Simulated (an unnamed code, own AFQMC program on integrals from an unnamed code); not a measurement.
# ZrCH3 (doublet): AFQMC on the coupled-cluster ladder, def2-SVP, part 2 of 2

unnamed code, Gaussian basis, and an in-house AFQMC program on its integrals; all values are calculated; def2-SVP, frozen cores. The steps go on from the part before.

## Step 8: CCSDT(Q) on UHF

The input, in.yaml:

```yaml
crystal:
  periodic: [false, false, false]
  atoms:
    - {symbol: Zr, position_ang: [0.000000, 0.000213, 0.316076]}
    - {symbol: C, position_ang: [0.000000, 0.003183, -1.842652]}
    - {symbol: H, position_ang: [-0.000116, -1.051188, -2.157485]}
    - {symbol: H, position_ang: [0.893681, 0.496882, -2.245935]}
    - {symbol: H, position_ang: [-0.893571, 0.497079, -2.245935]}
basis:
  gaussian: {orbitals: def2-SVP}
magnetization: {spin_polarized: true, initial_magnetization: 1}
correlation: {method: ccsdt_q, electrons: outside_noble_gas}
```

Launch:

```sh
> dft run in.yaml --threads 1 --pin off --events-out ev --progress --plain --max-ram 15360MiB --backend cuda --devices 0, --max-vram 18GiB
```

The log of the run:

```text
Functional definition: HF
  name "HF"
  cite "Fock, Z. Phys. 61, 126 (1930) doi:10.1007/BF01340294"
  parent pbe
  exchange = exact_x
  correlation = 0
1138 factors; integrals over basis functions are off by at most 1.8e-7 eV
mean field evaluation 1: about -2336.2406 eV, gradient 2.3e1 eV
mean field evaluation 2: about -2336.2430 eV, gradient 2.3e1 eV
mean field evaluation 4: about -2339.8860 eV, gradient 2.3e0 eV
mean field evaluation 8: about -2340.1019 eV, gradient 7.9e-1 eV
mean field evaluation 16: about -2340.4106 eV, gradient 9.1e-3 eV
mean field evaluation 32: about -2339.6737 eV, gradient 5.8e-2 eV
mean field evaluation 64: about -2340.4108 eV, gradient 2.2e-7 eV
mean field evaluation 96: about -2339.9268 eV, gradient 6.1e-1 eV
mean field evaluation 128: about -2340.4097 eV, gradient 6.7e-2 eV
mean field evaluation 160: about -2340.3909 eV, gradient 2.0e0 eV
mean field evaluation 192: about -2340.4102 eV, gradient 7.0e-2 eV
mean field evaluation 224: about -2340.4106 eV, gradient 1.8e-6 eV
mean field evaluation 256: about -2340.3977 eV, gradient 1.2e-1 eV
mean field evaluation 288: about -2340.4008 eV, gradient 4.0e-1 eV
mean field evaluation 320: about -2340.4106 eV, gradient 2.4e-2 eV
mean field evaluation 352: about -2340.3579 eV, gradient 4.8e-1 eV
mean field evaluation 384: about -2340.4106 eV, gradient 2.3e-2 eV
mean field evaluation 416: about -2340.4103 eV, gradient 5.1e-2 eV
mean field evaluation 448: about -2338.5432 eV, gradient 2.1e0 eV
mean field evaluation 480: about -2340.4024 eV, gradient 1.8e-6 eV
mean field evaluation 512: about -2340.3868 eV, gradient 3.1e-1 eV
mean field evaluation 544: about -2340.1265 eV, gradient 1.4e0 eV
mean field evaluation 576: about -2340.3853 eV, gradient 6.0e-1 eV
mean field evaluation 608: about -2340.3699 eV, gradient 1.1e0 eV
mean field evaluation 640: about -2340.3961 eV, gradient 1.1e-1 eV
mean field evaluation 672: about -2340.0408 eV, gradient 1.4e-3 eV
mean field evaluation 704: about -2340.3155 eV, gradient 3.2e-1 eV
mean field evaluation 736: about -2340.4108 eV, gradient 1.9e-3 eV
mean field evaluation 768: about -2339.6914 eV, gradient 4.8e-2 eV
mean field evaluation 800: about -2339.6274 eV, gradient 1.8e-1 eV
mean field evaluation 832: about -2340.4090 eV, gradient 4.0e-2 eV
mean field evaluation 864: about -2340.3927 eV, gradient 1.4e-1 eV
mean field evaluation 896: about -2339.6474 eV, gradient 4.5e-2 eV
mean field evaluation 928: about -2339.5964 eV, gradient 8.5e-1 eV
mean field evaluation 960: about -2339.6608 eV, gradient 2.8e-2 eV
mean field evaluation 992: about -2339.6155 eV, gradient 4.9e-1 eV
mean field evaluation 1024: about -2339.8103 eV, gradient 5.8e-1 eV
mean field evaluation 1056: about -2339.1260 eV, gradient 4.9e-1 eV
mean field evaluation 1088: about -2339.3109 eV, gradient 1.4e0 eV
mean field evaluation 1120: about -2338.3859 eV, gradient 2.8e0 eV
mean field evaluation 1152: about -2340.3886 eV, gradient 2.4e-1 eV
mean field evaluation 1184: about -2339.5023 eV, gradient 9.1e-1 eV
mean field evaluation 1216: about -2338.9162 eV, gradient 1.7e0 eV
mean field evaluation 1248: about -2337.8462 eV, gradient 3.1e0 eV
mean field evaluation 1280: about -2337.6460 eV, gradient 2.6e0 eV
mean field evaluation 1312: about -2339.7154 eV, gradient 2.9e-2 eV
mean field evaluation 1344: about -2339.7074 eV, gradient 3.3e-2 eV
mean field -2340.41077020 eV, -86.0085094176 hartree, gradient 3.7e-8 eV, S^2 1.313160; 32 other end points of the search recorded, 0 dependent functions left out
determinant -2340.41077020 eV, -86.0085094176 hartree, with singles and doubles -2346.69336181 eV, -86.2393904008 hartree
determinant -2340.41063635 eV, -86.0085044985 hartree, with singles and doubles -2346.69363567 eV, -86.2394004650 hartree
determinant -2340.40281327 eV, -86.0082170056 hartree, with singles and doubles -2346.71237015 eV, -86.2400889443 hartree
determinant -2340.40240271 eV, -86.0082019177 hartree, with singles and doubles -2346.71132115 eV, -86.2400503942 hartree
determinant -2340.04080801 eV, -85.9949135577 hartree, with singles and doubles -2346.51851553 eV, -86.2329649182 hartree
determinant -2339.87536102 eV, -85.9888334928 hartree, with singles and doubles -2345.98186184 eV, -86.2132432591 hartree
determinant -2339.78656304 eV, -85.9855702274 hartree, with singles and doubles -2345.94502182 eV, -86.2118894133 hartree
determinant -2339.71577883 eV, -85.9829689556 hartree, with singles and doubles -2346.28685043 eV, -86.2244513830 hartree
determinant -2339.70859077 eV, -85.9827047992 hartree, with singles and doubles -2346.24926862 eV, -86.2230702769 hartree
determinant -2339.66083941 eV, -85.9809499694 hartree, with singles and doubles -2345.81519962 eV, -86.2071185355 hartree
determinant -2339.62766610 eV, -85.9797308724 hartree, with singles and doubles -2345.79670086 eV, -86.2064387185 hartree
determinant -2339.55567836 eV, -85.9770853719 hartree, with singles and doubles -2345.73801559 eV, -86.2042820747 hartree
determinant -2339.50586854 eV, -85.9752548949 hartree, with singles and doubles -2345.73070667 eV, -86.2040134767 hartree
determinant -2340.41077020 eV, -86.0085094176 hartree, with singles and doubles -2346.73422895 eV, -86.2408922403 hartree
determinant -2340.41063635 eV, -86.0085044985 hartree, with singles and doubles -2346.73450935 eV, -86.2409025447 hartree
determinant -2340.40281327 eV, -86.0082170056 hartree, with singles and doubles -2346.74632952 eV, -86.2413369279 hartree
determinant -2340.40240271 eV, -86.0082019177 hartree, with singles and doubles -2346.74548962 eV, -86.2413060622 hartree
determinant -2340.04080801 eV, -85.9949135577 hartree, with singles and doubles -2346.65774324 eV, -86.2380814422 hartree
determinant -2339.71577883 eV, -85.9829689556 hartree, with singles and doubles -2346.31025159 eV, -86.2253113598 hartree
determinant -2339.70859077 eV, -85.9827047992 hartree, with singles and doubles -2346.28675786 eV, -86.2244479810 hartree
5 core orbitals not correlated: weight in the atoms' cores, before any rotation towards them, 0.996 or more for the frozen orbitals, at most 0.002 for the correlated occupied ones
reference -2340.40281327 eV, -86.0082170057 hartree; 6, 5 occupied and 49, 50 virtual orbitals, 1138 factors
second order -5.39981224 eV of doubles, -0.00000000 eV of singles
cycle   1  -5.88192874 eV  change   -4.8e-1 eV  update   9.8e-2
cycle   2  -6.27915030 eV  change   -4.0e-1 eV  update   6.2e-2
cycle   3  -6.52866218 eV  change   -2.5e-1 eV  update   4.8e-2
cycle   4  -6.51385905 eV  change    1.5e-2 eV  update   3.1e-2
cycle   5  -6.53669531 eV  change   -2.3e-2 eV  update   2.2e-2
cycle   6  -6.57874072 eV  change   -4.2e-2 eV  update   1.3e-2
cycle   7  -6.59241811 eV  change   -1.4e-2 eV  update   9.8e-3
cycle   8  -6.59514450 eV  change   -2.7e-3 eV  update   7.2e-3
cycle   9  -6.60301530 eV  change   -7.9e-3 eV  update   5.5e-3
cycle  10  -6.60280167 eV  change    2.1e-4 eV  update   4.4e-3
cycle  11  -6.60937597 eV  change   -6.6e-3 eV  update   3.4e-3
cycle  12  -6.61122615 eV  change   -1.9e-3 eV  update   2.4e-3
cycle  13  -6.61278771 eV  change   -1.6e-3 eV  update   1.9e-3
cycle  14  -6.61349576 eV  change   -7.1e-4 eV  update   1.4e-3
cycle  15  -6.61321911 eV  change    2.8e-4 eV  update   1.1e-3
cycle  16  -6.61309617 eV  change    1.2e-4 eV  update   8.9e-4
cycle  17  -6.61326692 eV  change   -1.7e-4 eV  update   6.8e-4
cycle  18  -6.61333462 eV  change   -6.8e-5 eV  update   5.4e-4
cycle  19  -6.61346983 eV  change   -1.4e-4 eV  update   3.9e-4
cycle  20  -6.61352905 eV  change   -5.9e-5 eV  update   3.0e-4
cycle  21  -6.61351124 eV  change    1.8e-5 eV  update   2.4e-4
cycle  22  -6.61353935 eV  change   -2.8e-5 eV  update   2.0e-4
cycle  23  -6.61358230 eV  change   -4.3e-5 eV  update   1.6e-4
cycle  24  -6.61364447 eV  change   -6.2e-5 eV  update   1.3e-4
cycle  25  -6.61369706 eV  change   -5.3e-5 eV  update   1.1e-4
cycle  26  -6.61374287 eV  change   -4.6e-5 eV  update   9.4e-5
cycle  27  -6.61375579 eV  change   -1.3e-5 eV  update   7.9e-5
cycle  28  -6.61377744 eV  change   -2.2e-5 eV  update   6.6e-5
cycle  29  -6.61378922 eV  change   -1.2e-5 eV  update   5.5e-5
cycle  30  -6.61380356 eV  change   -1.4e-5 eV  update   4.7e-5
cycle  31  -6.61381472 eV  change   -1.1e-5 eV  update   4.1e-5
cycle  32  -6.61382019 eV  change   -5.5e-6 eV  update   3.6e-5
cycle  33  -6.61382394 eV  change   -3.7e-6 eV  update   3.1e-5
cycle  34  -6.61381988 eV  change    4.1e-6 eV  update   2.6e-5
cycle  35  -6.61382177 eV  change   -1.9e-6 eV  update   2.1e-5
cycle  36  -6.61382205 eV  change   -2.8e-7 eV  update   1.7e-5
cycle  37  -6.61382678 eV  change   -4.7e-6 eV  update   1.4e-5
cycle  38  -6.61382924 eV  change   -2.5e-6 eV  update   1.2e-5
cycle  39  -6.61383287 eV  change   -3.6e-6 eV  update   1.0e-5
cycle  40  -6.61383447 eV  change   -1.6e-6 eV  update   8.9e-6
cycle  41  -6.61383654 eV  change   -2.1e-6 eV  update   7.9e-6
cycle  42  -6.61383926 eV  change   -2.7e-6 eV  update   7.2e-6
cycle   1  -6.61383908 eV  update   6.0e-6
cycle   2  -6.61383824 eV  change    8.4e-7 eV  update   5.7e-6
cycle   3  -6.61383721 eV  change    1.0e-6 eV  update   5.4e-6
cycle   4  -6.61383806 eV  change   -8.5e-7 eV  update   4.6e-6
cycle   5  -6.61383972 eV  change   -1.7e-6 eV  update   4.1e-6
cycle   6  -6.61384040 eV  change   -6.8e-7 eV  update   3.7e-6
cycle   7  -6.61383978 eV  change    6.2e-7 eV  update   3.1e-6
cycle   8  -6.61384167 eV  change   -1.9e-6 eV  update   2.3e-6
cycle   9  -6.61384298 eV  change   -1.3e-6 eV  update   2.0e-6
cycle  10  -6.61384265 eV  change    3.3e-7 eV  update   1.7e-6
cycle  11  -6.61384225 eV  change    4.0e-7 eV  update   1.6e-6
cycle  12  -6.61384229 eV  change   -3.8e-8 eV  update   1.5e-6
cycle  13  -6.61384205 eV  change    2.4e-7 eV  update   1.3e-6
perturbative correction -0.01593143 eV, -0.0005854694 hartree
Total energy: -2347.03258675 eV, -86.2518566874 hartree
```

It took 75 s on 1 × NVIDIA H100 80GB HBM3 with 1 thread of AMD EPYC 7R13 (Zen 3), shared host; peak host memory 0.92 GiB.

From the report: ⟨S²⟩ of the determinant 1.250 (pure doublet: 0.75); correlation -6.6298 eV; T1 0.086; largest double amplitude 0.12.

## Step 9: B2PLYP (unrestricted)

in.yaml, as its differences from that of step 8:

```diff
@@ -11,2 +11,3 @@
 magnetization: {spin_polarized: true, initial_magnetization: 1}
-correlation: {method: ccsdt_q, electrons: outside_noble_gas}
+hamiltonian: {xc: {name: B2PLYP}}
+correlation: {electrons: outside_noble_gas}
```

Launch:

```sh
> dft run in.yaml --threads 1 --pin off --events-out ev --progress --plain --max-ram 5120MiB --backend cpu
```

The log of the run:

```text
Functional definition: B2PLYP
  name "B2PLYP"
  cite "Grimme, J. Chem. Phys. 124, 034108 (2006) doi:10.1063/1.2148954"
  cite "Becke, Phys. Rev. A 38, 3098 (1988) doi:10.1103/PhysRevA.38.3098"
  cite "Lee, Yang & Parr, Phys. Rev. B 37, 785 (1988) doi:10.1103/PhysRevB.37.785"
  parameter a = 0.53
  parameter c = 0.27
  exchange = (1 - a)*b88_x + a*exact_x
  correlation = (1 - c)*lyp_c + c*(mp2_os + mp2_ss)
634 factors; integrals over basis functions are off by at most 1.1e-3 eV
mean field evaluation 1: about -2348.3072 eV, gradient 3.1e1 eV
mean field evaluation 2: about -2348.3070 eV, gradient 3.1e1 eV
mean field evaluation 4: about -2353.4492 eV, gradient 3.1e0 eV
mean field evaluation 8: about -2353.6354 eV, gradient 6.1e-1 eV
mean field evaluation 16: about -2353.9019 eV, gradient 1.3e-2 eV
mean field evaluation 32: about -2353.8949 eV, gradient 9.1e-2 eV
mean field evaluation 64: about -2353.9013 eV, gradient 6.4e-2 eV
mean field evaluation 96: about -2348.7978 eV, gradient 1.5e1 eV
mean field -2353.90189447 eV, -86.5042990896 hartree, gradient 3.7e-6 eV, S^2 1.120720; 7 other end points of the search recorded, 0 dependent functions left out
5 core orbitals not correlated: weight in the atoms' cores, before any rotation towards them, 0.997 or more for the frozen orbitals, at most 0.001 for the correlated occupied ones
reference -2353.90202649 eV, -86.5043039413 hartree; 6, 5 occupied and 49, 50 virtual orbitals, 634 factors
second order -7.00951223 eV of doubles, -0.00000000 eV of singles
Total energy: -2355.79459479 eV, -86.5738545436 hartree
```

Run time: 18 s. Hardware: 1 thread of AMD EPYC 7R13 (Zen 3), shared host; peak memory 0.72 GiB.

From the report: ⟨S²⟩ of the determinant 1.121 (pure doublet: 0.75).

## Step 10: Phaseless AFQMC, CISD trial on UHF

It reads the integrals that the CCSD(T) run on this determinant wrote.

Launch:

```sh
> afqmc ham --method phaseless --trial cisd --walkers 4000 --populations 20 --least-time 60 --time-step 0.005 --steps-per-block 50 --equilibration-blocks 40 --max-blocks 4000 --target-error 0.0002 --factor-cut 1e-05 --start spin_pure --seed 1510 --release-times 0.24,0.5,1,1.5 --release-step 0.02 --release-every 3 --taylor-order 6
```

The log of the run:

```text
orbitals 55  electrons 6 5  factors 472 of 634
reference energy -86.00821647 Eh
CCSD correlation -0.23311966 Eh in 31 cycles, weight of the determinant in the CISD state 0.7436
energy of the start -86.205239 Eh
 block  time / (1/Eh)  mean weight  energy / Eh
     1     0.250  1.0003  -86.221422
     2     0.500  0.9999  -86.230556
     3     0.750  1.0002  -86.236490
     4     1.000  1.0003  -86.241020
     5     1.250  0.9999  -86.243200
     6     1.500  1.0001  -86.245874
     7     1.750  1.0001  -86.246775
     8     2.000  1.0000  -86.247335
     9     2.250  0.9998  -86.248187
    10     2.500  1.0000  -86.247894
    13     3.250  1.0000  -86.249100
    16     4.000  1.0001  -86.251432
    19     4.750  0.9999  -86.249466
    22     5.500  0.9999  -86.249664
    25     6.250  1.0002  -86.250740
    28     7.000  0.9997  -86.249691
    31     7.750  0.9998  -86.249236
    34     8.500  1.0002  -86.249985
    37     9.250  0.9999  -86.250858
    40    10.000  0.9999  -86.251277
    43    10.750  1.0001  -86.250931
    46    11.500  1.0003  -86.250943
    49    12.250  1.0004  -86.253060
    52    13.000  1.0002  -86.248920
    55    13.750  1.0003  -86.250118
    58    14.500  1.0000  -86.248890
    61    15.250  1.0002  -86.252768
    64    16.000  1.0002  -86.249075
    67    16.750  0.9999  -86.249674
    70    17.500  0.9998  -86.250674
    73    18.250  1.0000  -86.250836
    76    19.000  0.9999  -86.250192
    79    19.750  0.9995  -86.250527
    82    20.500  1.0003  -86.250937
    85    21.250  1.0001  -86.252435
    88    22.000  0.9999  -86.250810
    91    22.750  1.0002  -86.251552
    94    23.500  1.0003  -86.251008
    97    24.250  1.0004  -86.251997
   100    25.000  0.9999  -86.249825
   103    25.750  1.0001  -86.249953
   106    26.500  0.9997  -86.250690
   109    27.250  1.0001  -86.249252
   112    28.000  0.9998  -86.247867
   115    28.750  1.0002  -86.250976
   118    29.500  1.0000  -86.248850
   121    30.250  0.9998  -86.248326
   124    31.000  1.0003  -86.250132
   127    31.750  1.0003  -86.250143
   130    32.500  0.9999  -86.250554
   133    33.250  1.0000  -86.249820
   136    34.000  1.0000  -86.249992
   139    34.750  1.0001  -86.250831
error from the spread of 20 populations
released: time / (1/Eh)  energy / Eh  error  mean overlap
  0.24  -86.250724  0.000167  1.0009
  0.50  -86.251152  0.000142  0.9989
  1.00  -86.251183  0.000246  0.9990
  1.50  -86.250918  0.000568  0.9950
energy -86.250271 +/- 0.000188 Eh
```

Hardware: 1 × NVIDIA H100 80GB HBM3 with 2 threads of AMD EPYC 7R13 (Zen 3), shared host.

Energy -2346.9894 ± 0.0051 eV. Caveats: constraint bias not in the error.

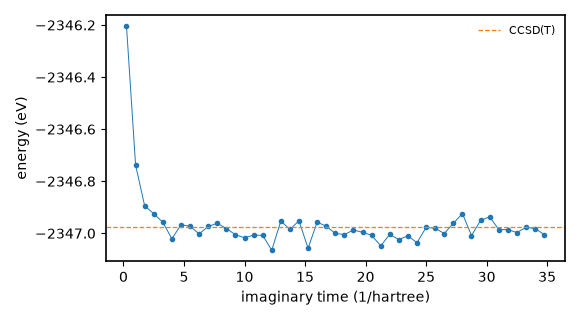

Block energies along the walk.

## Step 11: Phaseless AFQMC, single-determinant trial on UHF

It reads the integrals that the CCSD(T) run on this determinant wrote.

Launch:

```sh
> afqmc ham --method phaseless --trial hf --walkers 4000 --populations 20 --least-time 40 --time-step 0.005 --steps-per-block 20 --equilibration-blocks 160 --max-blocks 4000 --target-error 0.001 --factor-cut 1e-05 --start spin_pure --seed 1573 --taylor-order 6
```

The log of the run:

```text
orbitals 55  electrons 6 5  factors 472 of 634
reference energy -86.00821647 Eh
CCSD correlation -0.23311966 Eh in 31 cycles, weight of the determinant in the CISD state 0.7436
energy of the start -86.010727 Eh
 block  time / (1/Eh)  mean weight  energy / Eh
     1     0.100  1.0010  -86.061226
     2     0.200  1.0012  -86.098793
     3     0.300  1.0015  -86.126525
     4     0.400  1.0014  -86.146582
     5     0.500  1.0014  -86.163272
     6     0.600  1.0011  -86.175221
     7     0.700  1.0009  -86.184992
     8     0.800  1.0010  -86.195919
     9     0.900  1.0007  -86.201769
    10     1.000  1.0005  -86.205570
    15     1.500  1.0003  -86.223021
    22     2.200  1.0003  -86.235392
    29     2.900  0.9998  -86.239184
    36     3.600  1.0004  -86.246931
    43     4.300  1.0001  -86.251808
    50     5.000  0.9998  -86.242937
    57     5.700  1.0000  -86.247741
    64     6.400  1.0002  -86.247332
    71     7.100  1.0000  -86.249794
    78     7.800  1.0000  -86.249071
    85     8.500  0.9996  -86.252573
    92     9.200  0.9999  -86.254380
    99     9.900  0.9998  -86.246748
   106    10.600  0.9999  -86.252637
   113    11.300  1.0000  -86.250914
   120    12.000  1.0000  -86.257440
   127    12.700  1.0002  -86.249366
   134    13.400  1.0002  -86.243941
   141    14.100  1.0000  -86.248379
   148    14.800  0.9995  -86.248046
   155    15.500  0.9999  -86.254995
   162    16.200  1.0006  -86.252061
   169    16.900  0.9999  -86.250369
   176    17.600  1.0001  -86.244833
   183    18.300  0.9998  -86.246490
   190    19.000  0.9998  -86.245725
   197    19.700  1.0003  -86.252580
   204    20.400  0.9995  -86.248740
   211    21.100  1.0001  -86.251376
   218    21.800  0.9996  -86.252935
   225    22.500  0.9999  -86.247667
   232    23.200  1.0003  -86.253147
   239    23.900  0.9999  -86.247931
   246    24.600  1.0001  -86.254215
   253    25.300  1.0003  -86.250846
   260    26.000  0.9998  -86.249143
   267    26.700  0.9999  -86.248629
   274    27.400  0.9997  -86.249553
error from the spread of 20 populations
energy -86.250276 +/- 0.000969 Eh
```

1 × NVIDIA H100 80GB HBM3 with 2 threads of AMD EPYC 7R13 (Zen 3), shared host.

Energy -2346.9896 ± 0.0264 eV. Caveats: constraint bias not in the error.

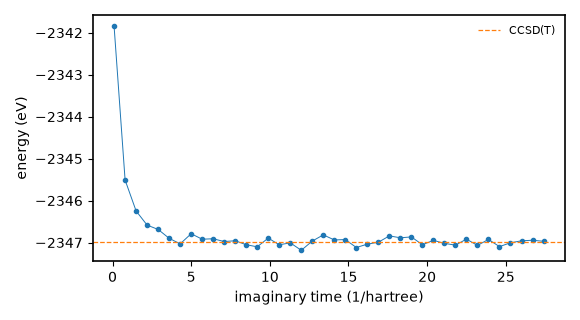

Block energies along the walk.

## Step 12: Free-projection AFQMC, CISD trial on UHF

It reads the integrals that the CCSD(T) run on this determinant wrote.

Launch:

```sh
> afqmc ham --method free --trial cisd --walkers 4000 --time-step 0.03 --max-blocks 4000 --target-error 0.0004 --factor-cut 1e-05 --seed 6424 --times 0,0.21,0.42,0.81,1.2,1.8,2.4,3 --taylor-order 8
```

The log of the run:

```text
orbitals 55  electrons 6 5  factors 472 of 634
reference energy -86.00821647 Eh
CCSD correlation -0.23311966 Eh in 31 cycles, weight of the determinant in the CISD state 0.7436
repeat  energy at the last time / Eh  error
    10  -86.250426  0.000312
    20  -86.250844  0.000248
    30  -86.250766  0.000188
time / (1/Eh)  energy / Eh  error  mean overlap
  0.00  -86.241339  0.000083  1.3448
  0.21  -86.245073  0.000069  1.3448
  0.42  -86.247018  0.000084  1.3453
  0.81  -86.249023  0.000117  1.3442
  1.20  -86.249555  0.000130  1.3527
  1.80  -86.250470  0.000141  1.3560
  2.40  -86.250868  0.000158  1.3608
  3.00  -86.250766  0.000188  1.3766
energy -86.250766 +/- 0.000188 Eh
```

Hardware: 1 × NVIDIA H100 80GB HBM3 with 2 threads of AMD EPYC 7R13 (Zen 3), shared host.

Energy -2347.0029 ± 0.0051 eV. Caveats: remainder of the start not in the error; start is not spin pure.

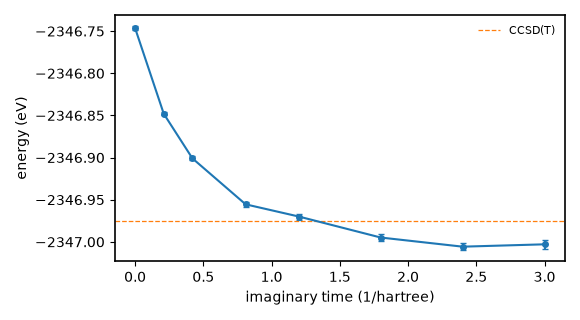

Energy against projection time, with error bars.

## Step 13: All levels side by side

On the UHF determinant, counted from CCSDT(Q) (a yardstick, not exact):

```csv
level,energy (eV),from CCSDT(Q) (kcal/mol),statistical error (kcal/mol)
HF,-2340.4028,+152.89,
MP2,-2345.8026,+28.36,
CCSD,-2346.7463,+6.60,
CCSD(T),-2346.9755,+1.32,
CCSDT(Q),-2347.0326,0.00,
"Phaseless AFQMC, CISD trial, step 0.005, 4000 walkers",-2346.9894,+1.00,0.12
"Phaseless AFQMC, single-determinant trial, step 0.005, 4000 walkers",-2346.9896,+0.99,0.61
"Free-projection AFQMC, CISD trial, step 0.03, 4000 walkers",-2347.0029,+0.68,0.12
```

The functionals' totals stand on their own zeros and serve differences with other points: PBE -2360.281 eV; r2SCAN -2361.509 eV; PBE0 -2359.908 eV; B3LYP -2362.254 eV; wB97M-V -2358.473 eV; B2PLYP -2355.795 eV.

## Step 14: Outcome

The summary covers parts 1 to 2.

| quantity | value |
| --- | --- |
| CCSD(T) on UHF from CCSDT(Q) | +1.32 kcal/mol |
| Phaseless AFQMC, CISD trial on UHF from CCSDT(Q) | +1.00 ± 0.12 kcal/mol |
| Phaseless AFQMC, single-determinant trial on UHF from CCSDT(Q) | +0.99 ± 0.61 kcal/mol |
| Free-projection AFQMC, CISD trial on UHF from CCSDT(Q) | +0.68 ± 0.12 kcal/mol |

On UHF the phaseless walk with the CISD trial lies +1.00 kcal/mol from CCSDT(Q), 8 times its error bar. Free projection has no constraint; at the last time it gives +0.68 ± 0.12 kcal/mol, and from a start that isn't spin pure other spins can mix in. Error bars are statistical and leave out the constraint, the time step and what remains of the start. Zr carries a core potential, and spin-orbit coupling is left out.
